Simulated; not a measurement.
**Geometry relaxation of CH$_{7}$FSn**

CH$_{7}$FSn, computed with RKS PBE0-D4/def2-SVP.

The input holds or restrains some coordinates. Figures and captions count atoms from 1; the log counts them from 0 in places.

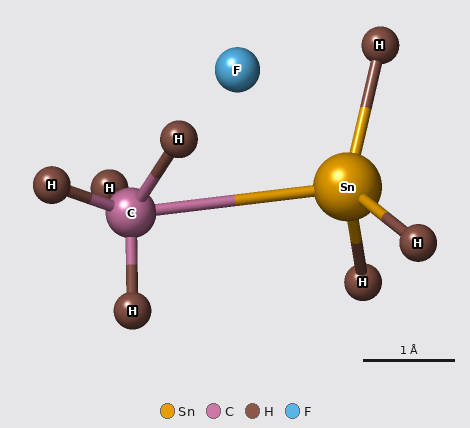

Figure 1. The structure as given in the input (ball-and-stick view, seen at a tilt). Sticks mark near contacts. Bond lengths as drawn: C–H 1.09 to 1.32 Å, C–Sn 2.43 Å and H–Sn 1.67 to 1.72 Å.

Key numbers:

| quantity | value |
| --- | --- |
| outcome | converged under the restraints of the input |
| total energy | −9690.3277 eV |
| mean-field energy | −9690.1973 eV |
| dispersion energy | −0.1304 eV |
| SCF solution under orbital rotations | stable |
| largest force (length of the vector) at the end, held atoms and coordinates included | 2.194 eV/Å |
| dipole moment | 3.52 D |
| hardware | 4 threads of Intel Xeon @ 2.50GHz, 180 GiB of memory available, shared host |
| wall time | 11 s (CPU time 35 s) |
| peak memory | 0.2 GiB |

Input file:
```yaml
crystal:
  periodic: [false, false, false]
  atoms:
    - {symbol: Sn, position_ang: [-0.804800, 0.960900, -0.275200]}
    - {symbol: C, position_ang: [0.478900, -1.092900, -0.084600]}
    - {symbol: H, position_ang: [-1.847600, 0.378500, -1.507500]}
    - {symbol: H, position_ang: [-1.663900, 1.246100, 1.132100]}
    - {symbol: H, position_ang: [0.150500, 2.204200, -0.859200]}
    - {symbol: H, position_ang: [0.859900, -0.127000, 0.723600]}
    - {symbol: F, position_ang: [1.129500, 0.899900, 1.455700]}
    - {symbol: H, position_ang: [-0.371700, -1.747900, 0.097700]}
    - {symbol: H, position_ang: [0.758000, -1.157000, -1.135100]}
    - {symbol: H, position_ang: [1.311100, -1.564700, 0.452500]}
basis:
  gaussian: {orbitals: def2-SVP}
hamiltonian: {xc: pbe0, dispersion: d4}
relax: {f_tol: 0.04, max_steps: 150, escape_saddle: false, constraints: [{distance: [0, 6]}, {distance: [1, 5]}, {distance: [0, 1]}, {distance: [5, 6]}]}
```

Command:
```bash
dft run in.yaml --threads 4 --pin off --events-out ev --progress --plain --max-ram 9574MiB
```

The program's output:
```
Functional definition: PBE0
  name "PBE0"
  cite "Adamo & Barone, J. Chem. Phys. 110, 6158 (1999) doi:10.1063/1.478522"
  cite "Perdew, Burke & Ernzerhof, Phys. Rev. Lett. 77, 3865 (1996) doi:10.1103/PhysRevLett.77.3865"
  parent pbe
  parameter a = 0.25
  parameter kappa = 0.804
  parameter beta = 0.06672455060314922
  exchange = (1 - a)*pbe_x(kappa = kappa, mu = beta*pi^2/3) + a*exact_x
  correlation = pbe_c(beta = beta)
1055 factors; integrals over basis functions are off by at most 3.3e-4 eV
mean field evaluation 1: about -9685.0881 eV, gradient 4.9e1 eV
mean field evaluation 2: about -9678.0058 eV, gradient 7.7e1 eV
mean field evaluation 4: about -9690.0741 eV, gradient 4.0e0 eV
mean field evaluation 8: about -9690.1325 eV, gradient 2.0e-2 eV
mean field -9690.13245240 eV, -356.1057994182 hartree, gradient 2.0e-5 eV, S^2 0.000000; 0 other end points of the search recorded, 0 dependent functions left out
the calculation of the forces begins
reference -9690.13248247 eV, -356.1058005230 hartree; 22, 22 occupied and 67, 67 virtual orbitals, 1055 factors
relax step   1: F+E_penalty+E_count = -9690.26287836 eV  Δ(F+E_penalty+E_count) = +0.000e0 eV  max|allowed force component| = 3.870e-1 eV/Å  Δτ_max = 0.0000 Å  (25 SCF iters, accepted)
  distance Sn 0 - F 6 held at 2.596392 Å   reaction = +8.4709e-1 eV/Å
  distance C 1 - H 5 held at 1.315793 Å   reaction = -6.8503e-1 eV/Å
  distance Sn 0 - C 1 held at 2.429467 Å   reaction = +6.7851e-1 eV/Å
  distance H 5 - F 6 held at 1.289643 Å   reaction = +1.6753e0 eV/Å
these checks for a lower state are left out or cut short: starts, cluster_reference, orbital_swaps, neighbouring_geometries, increment
1055 factors; integrals over basis functions are off by at most 3.5e-4 eV
mean field evaluation 16: about -9690.0929 eV, gradient 4.8e0 eV
mean field -9690.17412730 eV, -356.1073309424 hartree, gradient 2.3e-5 eV, S^2 0.000000; 0 other end points of the search recorded, 0 dependent functions left out
the calculation of the forces begins
reference -9690.17415783 eV, -356.1073320643 hartree; 22, 22 occupied and 67, 67 virtual orbitals, 1055 factors
relax step   2: F+E_penalty+E_count = -9690.30458071 eV  Δ(F+E_penalty+E_count) = -4.170e-2 eV  max|allowed force component| = 2.738e-1 eV/Å  Δτ_max = 0.1948 Å  (28 SCF iters, accepted)
  distance Sn 0 - F 6 held at 2.596392 Å   reaction = +7.9375e-1 eV/Å
  distance C 1 - H 5 held at 1.315793 Å   reaction = -5.4160e-1 eV/Å
  distance Sn 0 - C 1 held at 2.429467 Å   reaction = +3.8490e-1 eV/Å
  distance H 5 - F 6 held at 1.289643 Å   reaction = +1.6216e0 eV/Å
these checks for a lower state are left out or cut short: starts, cluster_reference, orbital_swaps, neighbouring_geometries, increment
1055 factors; integrals over basis functions are off by at most 3.4e-4 eV
mean field -9690.19727424 eV, -356.1081815767 hartree, gradient 2.4e-5 eV, S^2 0.000000; 0 other end points of the search recorded, 0 dependent functions left out
the calculation of the forces begins
reference -9690.19730447 eV, -356.1081826876 hartree; 22, 22 occupied and 67, 67 virtual orbitals, 1055 factors
relax step   3: F+E_penalty+E_count = -9690.32769352 eV  Δ(F+E_penalty+E_count) = -2.311e-2 eV  max|allowed force component| = 3.823e-2 eV/Å  Δτ_max = 0.0643 Å  (29 SCF iters, accepted)
  distance Sn 0 - F 6 held at 2.596392 Å   reaction = +8.6122e-1 eV/Å
  distance C 1 - H 5 held at 1.315793 Å   reaction = -5.9851e-1 eV/Å
  distance Sn 0 - C 1 held at 2.429467 Å   reaction = +4.3543e-1 eV/Å
  distance H 5 - F 6 held at 1.289643 Å   reaction = +1.5864e0 eV/Å
1055 factors; integrals over basis functions are off by at most 3.4e-4 eV
mean field evaluation 32: about -9685.2656 eV, gradient 4.8e1 eV
```

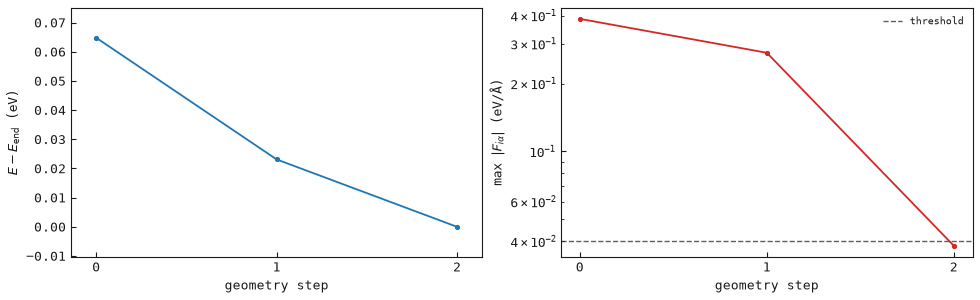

Figure 2. Progress of the restrained relaxation, step by step (the first geometry is step 0 here and step 1 in the log).

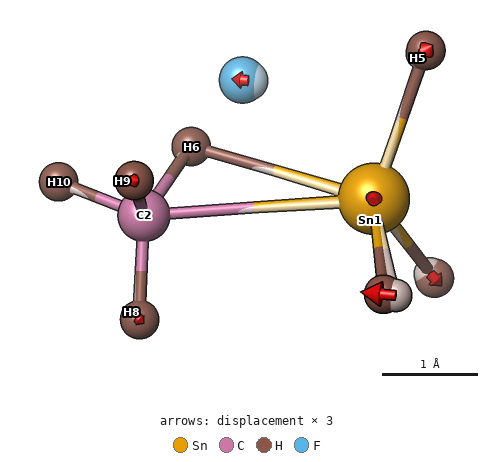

Figure 3. Start (faint) and end (solid) with the displacements as red arrows, magnified 3 times (ball-and-stick view, seen at a tilt). The two geometries are laid on each other by the best rigid fit. The largest move after the best rigid fit is that of H3, 0.13 Å. Largest moves by element: H 0.13 Å, F 0.06 Å, Sn 0.06 Å, C 0.02 Å. Among the contacts that change: Sn1–H6 2.225 → 2.180 Å, Sn1–H4 1.673 → 1.699 Å, Sn1–H3 1.716 → 1.731 Å, C2–H8 1.089 → 1.099 Å. Among the angles that change: C2–Sn1–H3 95.2° → 88.9°, H3–Sn1–H6 127.7° → 121.5°, Sn1–C2–H10 143.4° → 139.8°. After 2 geometry steps the energy has fallen by 0.065 eV. The largest force component left free by the constraints goes from 0.39 to 0.038 eV/Å. (Atoms are counted from 1 in the order of the input.)

```
mean field -9690.19727424 eV, -356.1081815767 hartree, gradient 2.4e-5 eV, S^2 0.000000; 1 other end points of the search recorded, 0 dependent functions left out
the calculation of the forces begins
reference -9690.19730447 eV, -356.1081826876 hartree; 22, 22 occupied and 67, 67 virtual orbitals, 1055 factors
Total energy: -9690.32772375 eV, -356.1129755077 hartree
Atom 0 at    -0.778141     0.991346    -0.236105 Å, force     0.875704    -0.456799     0.583589 eV/Å
Atom 1 at     0.461535    -1.093663    -0.101006 Å, force    -0.376277    -0.098199    -0.399101 eV/Å
Atom 2 at    -1.762130     0.286191    -1.472855 Å, force     0.037401     0.000901     0.034534 eV/Å
Atom 3 at    -1.724855     1.258575     1.149250 Å, force     0.010713     0.010752    -0.019458 eV/Å
Atom 4 at     0.150227     2.246496    -0.906614 Å, force    -0.018372    -0.006662     0.013660 eV/Å
Atom 5 at     0.840085    -0.125791     0.705985 Å, force     0.543809     1.653848     1.284084 eV/Å
Atom 6 at     1.170919     0.856061     1.473900 Å, force    -1.047296    -1.188177    -1.517678 eV/Å
Atom 7 at    -0.405717    -1.740368     0.091718 Å, force    -0.010559     0.025551     0.013257 eV/Å
Atom 8 at     0.741779    -1.138983    -1.162672 Å, force    -0.000407     0.025555     0.006772 eV/Å
Atom 9 at     1.306197    -1.539763     0.458398 Å, force    -0.014717     0.033229     0.000341 eV/Å
Dipole moment:    -0.433543    -0.271855    -0.524378 e Å
```

Trajectory as extended XYZ (Å, eV, eV/Å), 3 frames, from step=1 to step=3:
```
10
Properties=species:S:1:pos:R:3:forces:R:3 step=1 energy=-9690.26288
Sn   -0.8048    0.9609   -0.2752    1.0934  -0.4761   0.7750
C     0.4789   -1.0929   -0.0846   -0.6182   0.0648  -0.5340
H    -1.8476    0.3785   -1.5075    0.0284  -0.2230  -0.0796
H    -1.6639    1.2461    1.1321   -0.2982   0.0027   0.2739
H     0.1505    2.2042   -0.8592    0.1870   0.2566  -0.2541
H     0.8599   -0.1270    0.7236    0.3815   1.9177   1.2579
F     1.1295    0.8999    1.4557   -0.8177  -1.4589  -1.4347
H    -0.3717   -1.7479    0.0977   -0.3417  -0.1840   0.1116
H     0.7580   -1.1570   -1.1351    0.1146   0.0493  -0.3870
H     1.3111   -1.5647    0.4525    0.2708   0.0509   0.2708
10
Properties=species:S:1:pos:R:3:forces:R:3 step=2 energy=-9690.30458
Sn   -0.7726    1.0205   -0.2157    0.7649  -0.6618   0.3705
C     0.4415   -1.0814   -0.1147   -0.1907  -0.2156  -0.2702
H    -1.7211    0.2394   -1.4567    0.0457   0.2206   0.1482
H    -1.7500    1.2540    1.1710    0.1564   0.0487  -0.1762
H     0.1664    2.2626   -0.9287   -0.1491  -0.1107   0.1548
H     0.8298   -0.1216    0.6973    0.6010   1.5999   1.3017
F     1.1865    0.8404    1.4786   -1.1396  -1.0977  -1.5526
H    -0.4072   -1.7505    0.0807   -0.0896   0.1124   0.0323
H     0.7404   -1.1539   -1.1690   -0.0384   0.1454  -0.0260
H     1.2863   -1.5094    0.4573    0.0395  -0.0411   0.0176
10
Properties=species:S:1:pos:R:3:forces:R:3 step=3 energy=-9690.32769
Sn   -0.7781    0.9913   -0.2361    0.8757  -0.4568   0.5836
C     0.4615   -1.0937   -0.1010   -0.3763  -0.0982  -0.3991
H    -1.7621    0.2862   -1.4729    0.0374   0.0009   0.0345
H    -1.7249    1.2586    1.1493    0.0107   0.0108  -0.0195
H     0.1502    2.2465   -0.9066   -0.0184  -0.0067   0.0137
H     0.8401   -0.1258    0.7060    0.5438   1.6538   1.2841
F     1.1709    0.8561    1.4739   -1.0473  -1.1882  -1.5177
H    -0.4057   -1.7404    0.0917   -0.0106   0.0256   0.0133
H     0.7418   -1.1390   -1.1627   -0.0004   0.0256   0.0068
H     1.3062   -1.5398    0.4584   -0.0147   0.0332   0.0003
```

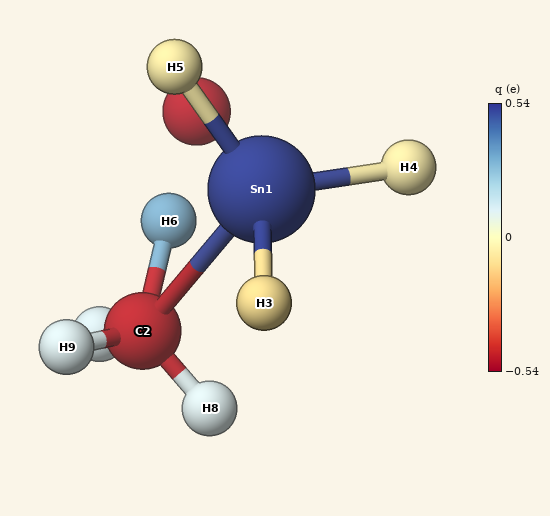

Figure 4. Mulliken charges, as the colour of each atom (ball-and-stick view, seen at an oblique angle; atoms are numbered from 1 in the order of the input). By element: Sn +0.51, C −0.48, H −0.09 to +0.31 and F −0.49 e.
